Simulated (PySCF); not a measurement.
# One shape, several levels: [CF3]− (SMILES F[C-](F)F)

Wanted: a comparison of 6 runs (B2PLYP/cc-pVTZ, B3LYP/cc-pVTZ, BHLYP/cc-pVTZ, CAM-B3LYP/cc-pVTZ, PBE0/cc-pVTZ, SCS-MP2/cc-pVTZ) of [CF3]−. The job is set up through a Python script.

The results are computed with PySCF 2.14.0.

2 further runs of the same task are left out: 2 set aside as unsound or not needed.

**1. The structure to begin with**

[CF3]−: 4 atoms, total charge -1, spin state singlet. As SMILES, `F[C-](F)F`. Geometry: relaxed at PBE0-D4/def2-TZVPD.

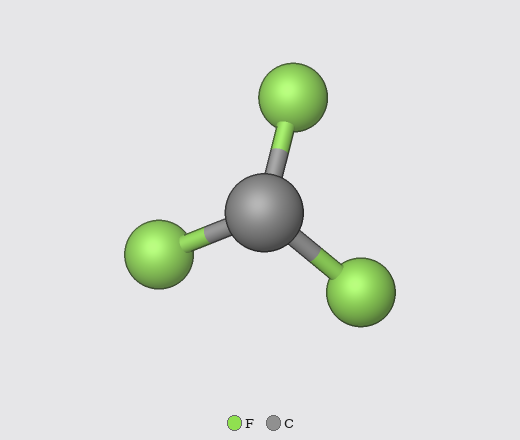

Viewed from a chosen angle; fluorine green, carbon grey.

**2. The energy at B2PLYP/cc-pVTZ (run 1)**

File run.py:

```python
from pyscf import gto, dft, mp

mol = gto.M(
    atom='''
F   -1.222100   0.038800   0.331900
C   -0.066700  -0.100500  -0.481500
F    0.670200  -1.034400   0.293700
F    0.618700   1.096100  -0.144200
''',
    basis='cc-pvtz',
    charge=-1,
    max_memory=1860,
    verbose=3,
    spin=0,
)

ks = dft.RKS(mol)
ks.xc = '0.53*HF + 0.47*B88, 0.73*LYP'
ks.conv_tol = 1e-10
ks.grids.level = 5
ks.kernel()
if not ks.converged:
    ks = ks.newton().run(ks.mo_coeff, ks.mo_occ)

pt = mp.MP2(ks, frozen=4).run()
e_final = ks.e_tot + 0.27 * pt.e_corr
print('PT2 part  %.8f' % (0.27 * pt.e_corr))
print('E = %.10f Eh' % e_final)
```

Run with:

```console
$ OMP_NUM_THREADS=1 python run.py
```

Log:

```text
converged SCF energy = -337.258132648766
E(RMP2) = -338.348289956147  E_corr = -1.09015730738092
E(SCS-RMP2) = -338.31486719703  E_corr = -1.05673454826388
PT2 part  -0.29434247
E = -337.5524751218 Eh
```

Wall time 23 s (1 thread of Intel Xeon at 2.70GHz, shared host); peak memory 0.65 GiB.

**3. A single-point energy at B3LYP/cc-pVTZ (run 2)**

File run.py:

```python
from pyscf import gto, dft

mol = gto.Mole()
mol.atom = [
    ('F', (-1.222100, 0.038800, 0.331900)),
    ('C', (-0.066700, -0.100500, -0.481500)),
    ('F', (0.670200, -1.034400, 0.293700)),
    ('F', (0.618700, 1.096100, -0.144200)),
]
mol.max_memory = 1860
mol.basis = 'cc-pvtz'
mol.verbose = 4
mol.spin = 0
mol.charge = -1
mol.build()

mf = dft.RKS(mol, xc='b3lyp')
mf.conv_tol = 1e-10
mf.grids.level = 5
mf.kernel()
if not mf.converged:
    mf = mf.newton().run(mf.mo_coeff, mf.mo_occ)

etot = mf.e_tot
print(f'total energy: {etot:.8f} hartree')
```

Run with:

```console
$ OMP_NUM_THREADS=1 python run.py
```

Log:

```text
PySCF version 2.14.0

[INPUT] num. atoms = 4
[INPUT] num. electrons = 34
[INPUT] charge = -1
[INPUT] spin (= nelec alpha-beta = 2S) = 0
[INPUT] symmetry False subgroup None
[INPUT] Mole.unit = angstrom
[INPUT] Symbol           X                Y                Z      unit          X                Y                Z       unit  Magmom
[INPUT]  1 F     -1.222100000000   0.038800000000   0.331900000000 AA   -2.309434296831   0.073321373633   0.627200100743 Bohr   0.0
[INPUT]  2 C     -0.066700000000  -0.100500000000  -0.481500000000 AA   -0.126044732508  -0.189917475519  -0.909903128978 Bohr   0.0
[INPUT]  3 F      0.670200000000  -1.034400000000   0.293700000000 AA    1.266494448684  -1.954732703250   0.555012562785 Bohr   0.0
[INPUT]  4 F      0.618700000000   1.096100000000  -0.144200000000 AA    1.169173553268   2.071328805136  -0.272498507162 Bohr   0.0

nuclear repulsion = 119.483227654824
number of shells = 36
number of NR pGTOs = 168
number of NR cGTOs = 120
basis = cc-pvtz
ecp = {}

******** <class 'pyscf.dft.rks.RKS'> ********
method = RKS
initial guess = minao
damping factor = 0
level_shift factor = 0
DIIS = <class 'pyscf.scf.diis.CDIIS'>
diis_start_cycle = 1
diis_space = 8
diis_damp = 0
SCF conv_tol = 1e-10
SCF conv_tol_grad = None
SCF max_cycles = 50
direct_scf = True
direct_scf_tol = 1e-13
XC library pyscf.dft.libxc version 7.0.0
    S. Lehtola, C. Steigemann, M. J.T. Oliveira, and M. A.L. Marques.,  SoftwareX 7, 1–5 (2018)
XC functionals = b3lyp
    P. J. Stephens, F. J. Devlin, C. F. Chabalowski, and M. J. Frisch.,  J. Phys. Chem. 98, 11623 (1994)
radial grids:
    Treutler-Ahlrichs [JCP 102, 346 (1995); DOI:10.1063/1.469408] (M4) radial grids

becke partition: Becke, JCP 88, 2547 (1988); DOI:10.1063/1.454033
pruning grids: <function nwchem_prune>
grids dens level: 5
symmetrized grids: False
atomic radii adjust function: <function treutler_atomic_radii_adjust>
small_rho_cutoff = 0
Set gradient conv threshold to 1e-05
Initial guess from minao.
tot grids = 174616
init E= -337.873303972401
  HOMO = -0.237710320956754  LUMO = 0.0778492711625505  gap/eV = 8.58681
cycle= 1 E= -337.616513466066  delta_E= 0.257  |g|= 0.93  |ddm|= 1.68
  HOMO = 0.0470783193403506  LUMO = 0.373143735372126  gap/eV = 8.87269
cycle= 2 E= -337.426142721397  delta_E= 0.19  |g|= 1.51  |ddm|= 1.03
  HOMO = 0.0487863313278165  LUMO = 0.373932790754582  gap/eV = 8.84769
cycle= 3 E= -337.741508002912  delta_E= -0.315  |g|= 0.0698  |ddm|= 0.634
  HOMO = 0.0240130398476026  LUMO = 0.358160440518699  gap/eV = 9.09261
cycle= 4 E= -337.742485799015  delta_E= -0.000978  |g|= 0.0299  |ddm|= 0.14
  HOMO = 0.0291052838975485  LUMO = 0.362331811147014  gap/eV = 9.06756
cycle= 5 E= -337.742676833167  delta_E= -0.000191  |g|= 0.00421  |ddm|= 0.0334
  HOMO = 0.0289465064133871  LUMO = 0.362111416558308  gap/eV = 9.06588
cycle= 6 E= -337.742679450891  delta_E= -2.62e-06  |g|= 0.000294  |ddm|= 0.00226
  HOMO = 0.0289589449117109  LUMO = 0.362111261308211  gap/eV = 9.06554
cycle= 7 E= -337.742679479241  delta_E= -2.83e-08  |g|= 0.000164  |ddm|= 0.000507
  HOMO = 0.0289588474836506  LUMO = 0.362114326523147  gap/eV = 9.06562
cycle= 8 E= -337.742679481578  delta_E= -2.34e-09  |g|= 0.000112  |ddm|= 0.00013
  HOMO = 0.0289590644725042  LUMO = 0.362114356397336  gap/eV = 9.06562
cycle= 9 E= -337.742679483332  delta_E= -1.75e-09  |g|= 7.45e-06  |ddm|= 5.55e-05
  HOMO = 0.0289597874539282  LUMO = 0.362114974368473  gap/eV = 9.06561
cycle= 10 E= -337.742679483342  delta_E= -9.44e-12  |g|= 1.1e-06  |ddm|= 6.04e-06
  HOMO = 0.0289600298982702  LUMO = 0.362115101917079  gap/eV = 9.06561
Extra cycle  E= -337.742679483342  delta_E=    0  |g|= 1.59e-06  |ddm|= 1.34e-06
converged SCF energy = -337.742679483342
total energy: -337.74267948 hartree
```

Run time: 21 s. Hardware: 1 thread of Intel Xeon at 2.70GHz, shared host; peak memory 0.65 GiB.

**4. A single-point energy at BHLYP/cc-pVTZ (run 3)**

File job.py:

```python
# F[C-](F)F
from pyscf import gto, dft

mol = gto.M(
    atom='''
F     -2.309434     0.073321     0.627200
C     -0.126045    -0.189917    -0.909903
F      1.266494    -1.954733     0.555013
F      1.169174     2.071329    -0.272499
''',
    unit='bohr',
    max_memory=1860,
    verbose=3,
    basis='cc-pvtz',
    charge=-1,
)

mf = dft.RKS(mol, xc='bhandhlyp')
mf.grids.level = 5
mf.conv_tol = 1e-10
mf.kernel()
if not mf.converged:
    mf = mf.newton().run(mf.mo_coeff, mf.mo_occ)

e_tot = mf.e_tot
print('E = %.10f Eh' % e_tot)
```

Run with:

```console
$ OMP_NUM_THREADS=1 python job.py
```

Log:

```text
converged SCF energy = -337.604797383553
E = -337.6047973836 Eh
```

Wall time 21 s (1 thread of Intel Xeon at 2.70GHz, shared host); peak memory 0.65 GiB.

Runs 4 to 5 aren't shown in full; the table further down has their settings and results.

**5. The energy at SCS-MP2/cc-pVTZ (run 6)**

File input.py:

```python
from pyscf import gto, scf, mp

molecule = gto.M(
    atom=[
    ('F', (-1.222100, 0.038800, 0.331900)),
    ('C', (-0.066700, -0.100500, -0.481500)),
    ('F', (0.670200, -1.034400, 0.293700)),
    ('F', (0.618700, 1.096100, -0.144200)),
],
    basis='cc-pvtz',
    charge=-1,
    spin=0,
    max_memory=1860,
    verbose=4,
)

calc0 = scf.RHF(molecule)
calc0.conv_tol = 1e-10
calc0.kernel()
if not calc0.converged:
    calc0 = calc0.newton().run(calc0.mo_coeff, calc0.mo_occ)

pt = mp.MP2(calc0, frozen=4).run()
e_final = calc0.e_tot + 1.2 * pt.e_corr_os + pt.e_corr_ss / 3
print('E(%s) = %.9f' % ('SCS-MP2', e_final))
```

Run with:

```console
$ OMP_NUM_THREADS=1 python input.py
```

Log:

```text
PySCF version 2.14.0

[INPUT] num. atoms = 4
[INPUT] num. electrons = 34
[INPUT] charge = -1
[INPUT] spin (= nelec alpha-beta = 2S) = 0
[INPUT] symmetry False subgroup None
[INPUT] Mole.unit = angstrom
[INPUT] Symbol           X                Y                Z      unit          X                Y                Z       unit  Magmom
[INPUT]  1 F     -1.222100000000   0.038800000000   0.331900000000 AA   -2.309434296831   0.073321373633   0.627200100743 Bohr   0.0
[INPUT]  2 C     -0.066700000000  -0.100500000000  -0.481500000000 AA   -0.126044732508  -0.189917475519  -0.909903128978 Bohr   0.0
[INPUT]  3 F      0.670200000000  -1.034400000000   0.293700000000 AA    1.266494448684  -1.954732703250   0.555012562785 Bohr   0.0
[INPUT]  4 F      0.618700000000   1.096100000000  -0.144200000000 AA    1.169173553268   2.071328805136  -0.272498507162 Bohr   0.0

nuclear repulsion = 119.483227654824
number of shells = 36
number of NR pGTOs = 168
number of NR cGTOs = 120
basis = cc-pvtz
ecp = {}

******** <class 'pyscf.scf.hf.RHF'> ********
method = RHF
initial guess = minao
damping factor = 0
level_shift factor = 0
DIIS = <class 'pyscf.scf.diis.CDIIS'>
diis_start_cycle = 1
diis_space = 8
diis_damp = 0
SCF conv_tol = 1e-10
SCF conv_tol_grad = None
SCF max_cycles = 50
direct_scf = True
direct_scf_tol = 1e-13
Set gradient conv threshold to 1e-05
[... 1 set-up line as earlier in the session ...]
init E= -336.193453896763
  HOMO = -0.218197615238608  LUMO = 0.213262927056075  gap/eV = 11.74064
cycle= 1 E= -336.144989293603  delta_E= 0.0485  |g|= 0.812  |ddm|= 1.69
  HOMO = -0.154395022398525  LUMO = 0.492308204525209  gap/eV = 17.59769
cycle= 2 E= -336.21959172296  delta_E= -0.0746  |g|= 0.553  |ddm|= 0.593
  HOMO = -0.1280341803716  LUMO = 0.51197275775612  gap/eV = 17.41548
cycle= 3 E= -336.260872895312  delta_E= -0.0413  |g|= 0.0523  |ddm|= 0.205
  HOMO = -0.126881783482325  LUMO = 0.515613116867009  gap/eV = 17.48318
cycle= 4 E= -336.262809619783  delta_E= -0.00194  |g|= 0.0182  |ddm|= 0.0981
  HOMO = -0.128776433958997  LUMO = 0.514756743979476  gap/eV = 17.51143
cycle= 5 E= -336.263073133772  delta_E= -0.000264  |g|= 0.00476  |ddm|= 0.0436
  HOMO = -0.127023904791558  LUMO = 0.515529308615337  gap/eV = 17.48476
cycle= 6 E= -336.26308684914  delta_E= -1.37e-05  |g|= 0.001  |ddm|= 0.0104
  HOMO = -0.127139115019025  LUMO = 0.515470411470869  gap/eV = 17.48630
cycle= 7 E= -336.263087223889  delta_E= -3.75e-07  |g|= 0.000168  |ddm|= 0.00149
  HOMO = -0.127096888539658  LUMO = 0.515478599260074  gap/eV = 17.48537
cycle= 8 E= -336.263087239775  delta_E= -1.59e-08  |g|= 4.45e-05  |ddm|= 0.000367
  HOMO = -0.127097082646804  LUMO = 0.515475031090523  gap/eV = 17.48528
cycle= 9 E= -336.263087240841  delta_E= -1.07e-09  |g|= 1.25e-05  |ddm|= 8.74e-05
  HOMO = -0.127095691636544  LUMO = 0.515475405125432  gap/eV = 17.48525
cycle= 10 E= -336.263087240885  delta_E= -4.4e-11  |g|= 4.98e-06  |ddm|= 1.52e-05
  HOMO = -0.127095022169968  LUMO = 0.515475568452402  gap/eV = 17.48524
Extra cycle  E= -336.26308724089  delta_E= -4.6e-12  |g|= 3.12e-06  |ddm|= 3.83e-06
converged SCF energy = -336.26308724089

******** <class 'pyscf.mp.mp2.RMP2'> ********
nocc = 13, nmo = 116
frozen orbitals 4
E(RMP2) = -337.181705170391  E_corr = -0.918617929501822
E(SCS-RMP2) = -337.15561821209  E_corr = -0.892530971200663
E_corr(same-spin) = -0.242089089463296
E_corr(oppo-spin) = -0.676528840038526
E(SCS-MP2) = -337.155618212
```

Wall time 4.8 s (1 thread of Intel Xeon at 2.70GHz, shared host); peak memory 0.4 GiB.

**6. All runs side by side**

```csv
run,level,frozen core orbitals,integration grid,energy (Eh),HOMO energy (eV),LUMO energy (eV),HOMO–LUMO gap (eV),wall time
1,B2PLYP/cc-pVTZ,4,5,-337.552475,-0.97,11.61,12.58,23 s
2,B3LYP/cc-pVTZ,–,5,-337.742679,0.79,9.85,9.07,21 s
3,BHLYP/cc-pVTZ,–,5,-337.604797,-1.01,11.25,12.27,21 s
4,CAM-B3LYP/cc-pVTZ,–,5,-337.661280,-0.97,11.27,12.24,35 s
5,PBE0/cc-pVTZ,–,5,-337.409161,0.58,10.21,9.63,21 s
6,SCS-MP2/cc-pVTZ,4,–,-337.155618,-3.46,14.03,17.49,4.8 s
```

**7. What came out**

| quantity | value |
| --- | --- |
| run 6: total energy | -337.15562 Eh |
| run 6: HOMO energy (Hartree–Fock orbitals) | -3.46 eV |
| run 6: LUMO energy (Hartree–Fock orbitals) | 14.03 eV |
| run 6: HOMO–LUMO gap (to an unbound level, set by the basis) | 17.49 eV |
| run 6: correlation energy (4 core orbitals frozen) | -892.5 mEh |

Over runs 1, 2, 3, 4, 5 the HOMO–LUMO gap runs from 9.07 eV (B3LYP/cc-pVTZ) to 12.58 eV (B2PLYP/cc-pVTZ). The empty levels of an anion lie above zero and hang on the basis. A double hybrid's value is that of its SCF part. Totals of different functionals can't be ranked against each other. In runs 2, 5 the HOMO lies above zero, so the outermost electron may be held by the basis alone. All runs together took 2.1 min, the longest 35 s.
